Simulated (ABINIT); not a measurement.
# K₂S: electron bands

K₂S in the cubic space group Fm3̄m, a = 7.391 Å. The bands below were taken from a PBE calculation by ABINIT (a plane-wave cutoff of 898 eV). Dots are the computed points. Zero is the top of the valence band.

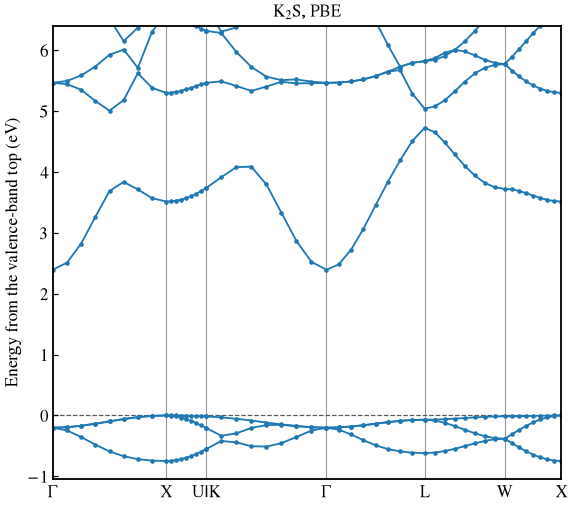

On the lines shown, the highest filled state is at X, the lowest empty one at Γ. That makes an indirect gap of 2.40 eV. Vertical transitions start at 2.60 eV, at Γ. The top valence bands (3 of them) reach down to −0.7 eV. Gaps from PBE tend to fall short of measured ones, often by a third or more.

Wall times in the study that this comes from, which may hold more runs than are used here (ABINIT, PBE, K2S, 3 atoms, cutoff 33 Ha), all on 4 MPI ranks of Arm Neoverse V1, shared host:

| run | k-mesh | wall time |
| --- | --- | --- |
| SCF | 6×6×6 | 26 s |
| bands | – | 64 s |

Each time is that of one step. Some steps read the files of earlier runs, which need not all be listed here.
